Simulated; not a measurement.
# Run report: CH$_{6}$Si, geometry relaxation

The run: geometry relaxation of CH$_{6}$Si. Method and program: RKS PBE0-D4/def2-TZVP.

Figures and captions count atoms from 1; the log counts them from 0 in places.

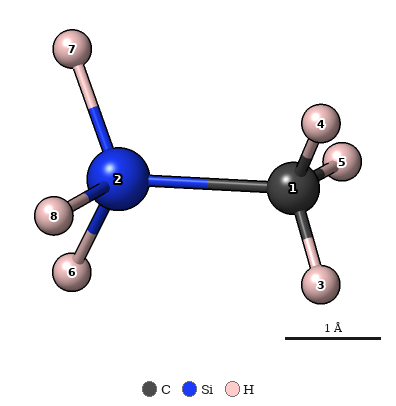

*The input geometry (ball-and-stick view, seen at a tilt; atoms are numbered from 1 in the order of the input).*

## Results in brief

| quantity | value |
| --- | --- |
| outcome | converged |
| total energy | −9008.4155 eV |
| mean-field energy | −9008.3312 eV |
| dispersion energy | −0.0843 eV |
| SCF solution under orbital rotations | stable |
| largest force (length of the vector) at the end | under 0.001 eV/Å |
| dipole moment | 0.83 D |
| hardware | 4 threads of Arm Neoverse V2, 23 GiB of memory available, shared host |
| wall time | 3.5 s (CPU time 12 s) |
| peak memory | 0.48 GiB |

## Input file
```yaml
crystal:
  periodic: [false, false, false]
  atoms:
    - {symbol: C, position_ang: [0.573762, 0.755950, 0.496996]}
    - {symbol: Si, position_ang: [-0.398864, -0.813443, 0.199290]}
    - {symbol: H, position_ang: [1.592403, 0.521744, 0.819380]}
    - {symbol: H, position_ang: [0.097751, 1.362289, 1.272996]}
    - {symbol: H, position_ang: [0.604607, 1.315736, -0.440871]}
    - {symbol: H, position_ang: [0.245124, -1.745514, -0.758271]}
    - {symbol: H, position_ang: [-1.823753, -0.579921, -0.140818]}
    - {symbol: H, position_ang: [-0.427746, -1.561053, 1.513808]}
basis:
  gaussian: {orbitals: def2-TZVP}
hamiltonian: {xc: pbe0, dispersion: d4}
relax: {f_tol: 0.005, max_steps: 200}
```

Launch command:
```bash
dft run in.yaml --threads 4 --pin off --events-out ev --progress --plain --max-ram 9574MiB
```

## The program's output
```
Functional definition: PBE0
  name "PBE0"
  cite "Adamo & Barone, J. Chem. Phys. 110, 6158 (1999) doi:10.1063/1.478522"
  cite "Perdew, Burke & Ernzerhof, Phys. Rev. Lett. 77, 3865 (1996) doi:10.1103/PhysRevLett.77.3865"
  parent pbe
  parameter a = 0.25
  parameter kappa = 0.804
  parameter beta = 0.06672455060314922
  exchange = (1 - a)*pbe_x(kappa = kappa, mu = beta*pi^2/3) + a*exact_x
  correlation = pbe_c(beta = beta)
712 factors; their error is unknown
mean field evaluation 1: about -9003.4864 eV, gradient 4.6e1 eV
mean field evaluation 2: about -9001.7029 eV, gradient 4.9e1 eV
mean field evaluation 4: about -9008.2499 eV, gradient 5.5e-1 eV
mean field evaluation 8: about -9008.2787 eV, gradient 1.4e-2 eV
mean field -9008.27870162 eV, -331.0481362540 hartree, gradient 4.0e-5 eV, S^2 0.000000; 0 other end points of the search recorded, 0 dependent functions left out
the calculation of the forces begins
reference -9008.27873035 eV, -331.0481373096 hartree; 13, 13 occupied and 91, 91 virtual orbitals, 712 factors
relax step   1: F+E_penalty+E_count = -9008.36301453 eV  Δ(F+E_penalty+E_count) = +0.000e0 eV  max|allowed force component| = 1.157e0 eV/Å  Δτ_max = 0.0000 Å  (21 SCF iters, accepted)
these checks for a lower state are left out or cut short: starts, cluster_reference, orbital_swaps, neighbouring_geometries, increment
712 factors; their error is unknown
mean field evaluation 16: about -9008.3249 eV, gradient 2.1e-1 eV
mean field -9008.32496751 eV, -331.0498364941 hartree, gradient 2.3e-5 eV, S^2 0.000000; 0 other end points of the search recorded, 0 dependent functions left out
the calculation of the forces begins
reference -9008.32499622 eV, -331.0498375493 hartree; 13, 13 occupied and 91, 91 virtual orbitals, 712 factors
relax step   2: F+E_penalty+E_count = -9008.40926235 eV  Δ(F+E_penalty+E_count) = -4.625e-2 eV  max|allowed force component| = 1.626e-1 eV/Å  Δτ_max = 0.0842 Å  (25 SCF iters, accepted)
these checks for a lower state are left out or cut short: starts, cluster_reference, orbital_swaps, neighbouring_geometries, increment
712 factors; their error is unknown
mean field -9008.32747409 eV, -331.0499286091 hartree, gradient 2.3e-5 eV, S^2 0.000000; 0 other end points of the search recorded, 0 dependent functions left out
the calculation of the forces begins
reference -9008.32750275 eV, -331.0499296622 hartree; 13, 13 occupied and 91, 91 virtual orbitals, 712 factors
relax step   3: F+E_penalty+E_count = -9008.41188309 eV  Δ(F+E_penalty+E_count) = -2.621e-3 eV  max|allowed force component| = 1.926e-1 eV/Å  Δτ_max = 0.0328 Å  (26 SCF iters, accepted)
these checks for a lower state are left out or cut short: starts, cluster_reference, orbital_swaps, neighbouring_geometries, increment
712 factors; their error is unknown
mean field evaluation 32: about -9008.3311 eV, gradient 1.4e-3 eV
mean field -9008.33109830 eV, -331.0500617965 hartree, gradient 2.3e-5 eV, S^2 0.000000; 0 other end points of the search recorded, 0 dependent functions left out
the calculation of the forces begins
reference -9008.33112700 eV, -331.0500628513 hartree; 13, 13 occupied and 91, 91 virtual orbitals, 712 factors
relax step   4: F+E_penalty+E_count = -9008.41540553 eV  Δ(F+E_penalty+E_count) = -3.522e-3 eV  max|allowed force component| = 1.418e-2 eV/Å  Δτ_max = 0.0112 Å  (27 SCF iters, accepted)
these checks for a lower state are left out or cut short: starts, cluster_reference, orbital_swaps, neighbouring_geometries, increment
712 factors; their error is unknown
mean field -9008.33112699 eV, -331.0500628507 hartree, gradient 1.7e-5 eV, S^2 0.000000; 0 other end points of the search recorded, 0 dependent functions left out
the calculation of the forces begins
reference -9008.33115569 eV, -331.0500639055 hartree; 13, 13 occupied and 91, 91 virtual orbitals, 712 factors
relax step   5: F+E_penalty+E_count = -9008.41542982 eV  Δ(F+E_penalty+E_count) = -2.429e-5 eV  max|allowed force component| = 5.649e-3 eV/Å  Δτ_max = 0.0021 Å  (20 SCF iters, accepted)
these checks for a lower state are left out or cut short: starts, cluster_reference, orbital_swaps, neighbouring_geometries, increment
712 factors; their error is unknown
mean field -9008.33113157 eV, -331.0500630189 hartree, gradient 1.2e-5 eV, S^2 0.000000; 0 other end points of the search recorded, 0 dependent functions left out
the calculation of the forces begins
reference -9008.33116027 eV, -331.0500640737 hartree; 13, 13 occupied and 91, 91 virtual orbitals, 712 factors
relax step   6: F+E_penalty+E_count = -9008.41543423 eV  Δ(F+E_penalty+E_count) = -4.414e-6 eV  max|allowed force component| = 2.128e-4 eV/Å  Δτ_max = 0.0012 Å  (19 SCF iters, accepted)
```

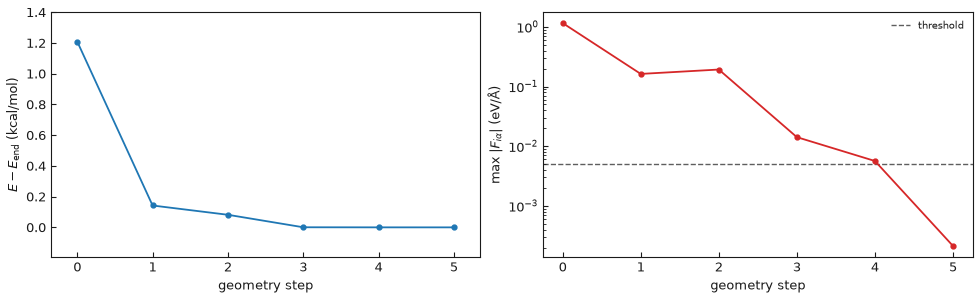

*Progress of the relaxation, step by step (the first geometry is step 0 here and step 1 in the log).*

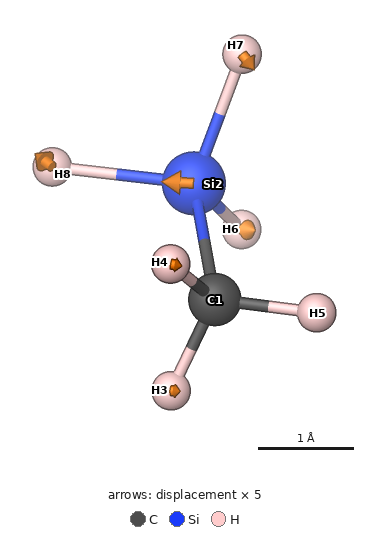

*The starting structure with the displacements as orange arrows, magnified 5 times (ball-and-stick view, seen at an oblique angle). The two geometries are laid on each other by the best rigid fit.*

The largest move after the best rigid fit is that of Si2, 0.071 Å. By element the largest moves are Si 0.071 Å, H 0.060 Å, C 0.015 Å. Among the contacts that change: Si2–H8 1.513 → 1.488 Å, Si2–H6 1.483 → 1.488 Å. Among the angles that change: C1–Si2–H8 106.6° → 110.7°, H6–Si2–H7 111.6° → 108.2°, H6–Si2–H8 105.0° → 108.2°. After 5 geometry steps the energy has fallen by 1.21 kcal/mol. The largest force component goes from 1.2 to 0.00021 eV/Å. (Atoms are counted from 1 in the order of the input.)

```
712 factors; their error is unknown
mean field -9008.33113157 eV, -331.0500630189 hartree, gradient 1.2e-5 eV, S^2 0.000000; 1 other end points of the search recorded, 0 dependent functions left out
the calculation of the forces begins
reference -9008.33116027 eV, -331.0500640737 hartree; 13, 13 occupied and 91, 91 virtual orbitals, 712 factors
Total energy: -9008.41546294 eV, -331.0531621396 hartree
Atom 0 at     0.565626     0.745205     0.489449 Å, force     0.000044     0.000016     0.000073 eV/Å
Atom 1 at    -0.396453    -0.843140     0.263633 Å, force    -0.000101    -0.000213     0.000060 eV/Å
Atom 2 at     1.590991     0.536392     0.802406 Å, force     0.000130     0.000024    -0.000004 eV/Å
Atom 3 at     0.100227     1.375696     1.250242 Å, force    -0.000080     0.000158     0.000005 eV/Å
Atom 4 at     0.604124     1.311492    -0.443694 Å, force    -0.000045    -0.000114    -0.000062 eV/Å
Atom 5 at     0.239599    -1.700874    -0.772815 Å, force     0.000010     0.000107    -0.000051 eV/Å
Atom 6 at    -1.792953    -0.556425    -0.163072 Å, force     0.000048     0.000083    -0.000018 eV/Å
Atom 7 at    -0.447877    -1.612557     1.536362 Å, force    -0.000005    -0.000062    -0.000004 eV/Å
Dipole moment:     0.089115     0.147132     0.020902 e Å
```

## Trajectory as extended XYZ (Å, eV, eV/Å), 6 frames, from step=1 to step=6
```
8
Properties=species:S:1:pos:R:3:forces:R:3 step=1 energy=-9008.36302
C     0.5738    0.7560    0.4970   -0.1299  -0.0771  -0.3024
Si   -0.3989   -0.8134    0.1993    0.0546  -0.5131   1.1569
H     1.5924    0.5217    0.8194   -0.0673   0.0252  -0.0958
H     0.0978    1.3623    1.2730    0.0062  -0.0158  -0.1213
H     0.6046    1.3157   -0.4409    0.1599   0.2174   0.1310
H     0.2451   -1.7455   -0.7583   -0.0062   0.1363  -0.2270
H    -1.8238   -0.5799   -0.1408    0.0159   0.1234  -0.2328
H    -0.4277   -1.5611    1.5138   -0.0332   0.1037  -0.3085
8
Properties=species:S:1:pos:R:3:forces:R:3 step=2 energy=-9008.40926
C     0.5658    0.7503    0.4806   -0.0363  -0.1290   0.1162
Si   -0.3943   -0.8462    0.2767   -0.0415   0.0113  -0.1626
H     1.5865    0.5281    0.7985    0.0339   0.0590  -0.0007
H     0.0960    1.3667    1.2498    0.0322   0.0612  -0.0011
H     0.6087    1.3256   -0.4473   -0.0309  -0.0650   0.0208
H     0.2345   -1.6926   -0.7784    0.0015  -0.0198   0.0948
H    -1.7857   -0.5547   -0.1749    0.0228  -0.0323   0.0884
H    -0.4482   -1.6214    1.5575    0.0183   0.1147  -0.1558
8
Properties=species:S:1:pos:R:3:forces:R:3 step=3 energy=-9008.41188
C     0.5619    0.7392    0.4884    0.1168   0.1926   0.0280
Si   -0.3951   -0.8410    0.2642    0.0026   0.0049  -0.0011
H     1.5889    0.5322    0.8013   -0.0311   0.0066  -0.0093
H     0.0980    1.3715    1.2502    0.0143  -0.0188  -0.0231
H     0.6015    1.3083   -0.4443   -0.0025  -0.0206   0.0298
H     0.2369   -1.6930   -0.7656    0.0770  -0.1059  -0.1246
H    -1.7822   -0.5561   -0.1606   -0.1704   0.0335  -0.0504
H    -0.4465   -1.6052    1.5289   -0.0066  -0.0922   0.1507
8
Properties=species:S:1:pos:R:3:forces:R:3 step=4 energy=-9008.41541
C     0.5653    0.7452    0.4884    0.0115   0.0122   0.0142
Si   -0.3964   -0.8427    0.2631   -0.0038  -0.0055  -0.0025
H     1.5904    0.5350    0.8021   -0.0050   0.0030  -0.0053
H     0.1003    1.3737    1.2514    0.0020  -0.0007  -0.0077
H     0.6047    1.3142   -0.4432   -0.0024  -0.0060   0.0033
H     0.2389   -1.7019   -0.7722    0.0044  -0.0030  -0.0042
H    -1.7928   -0.5577   -0.1639   -0.0062   0.0029  -0.0008
H    -0.4471   -1.6100    1.5369   -0.0005  -0.0028   0.0031
8
Properties=species:S:1:pos:R:3:forces:R:3 step=5 energy=-9008.41543
C     0.5656    0.7452    0.4894   -0.0032  -0.0031  -0.0036
Si   -0.3965   -0.8430    0.2632    0.0000  -0.0013   0.0027
H     1.5908    0.5360    0.8021    0.0056  -0.0011   0.0024
H     0.1003    1.3751    1.2505   -0.0022   0.0032   0.0046
H     0.6043    1.3122   -0.4431   -0.0003   0.0020  -0.0052
H     0.2394   -1.7014   -0.7728    0.0003   0.0010  -0.0001
H    -1.7932   -0.5569   -0.1634    0.0006   0.0008  -0.0001
H    -0.4475   -1.6114    1.5366   -0.0010  -0.0015  -0.0008
8
Properties=species:S:1:pos:R:3:forces:R:3 step=6 energy=-9008.41543
C     0.5656    0.7452    0.4894    0.0000   0.0000   0.0001
Si   -0.3965   -0.8431    0.2636   -0.0001  -0.0002   0.0001
H     1.5910    0.5364    0.8024    0.0001   0.0000   0.0000
H     0.1002    1.3757    1.2502   -0.0001   0.0002   0.0000
H     0.6041    1.3115   -0.4437    0.0000  -0.0001  -0.0001
H     0.2396   -1.7009   -0.7728    0.0000   0.0001  -0.0001
H    -1.7930   -0.5564   -0.1631    0.0000   0.0001   0.0000
H    -0.4479   -1.6126    1.5364    0.0000  -0.0001   0.0000
```

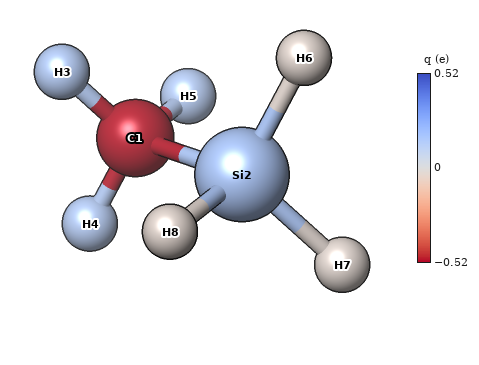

*Mulliken charges, as the colour of each atom (ball-and-stick view, seen at a tilt; atoms are numbered from 1 in the order of the input; Mulliken charges depend strongly on the basis).*

By element: C −0.50, Si +0.16 and H −0.03 to +0.14 e.
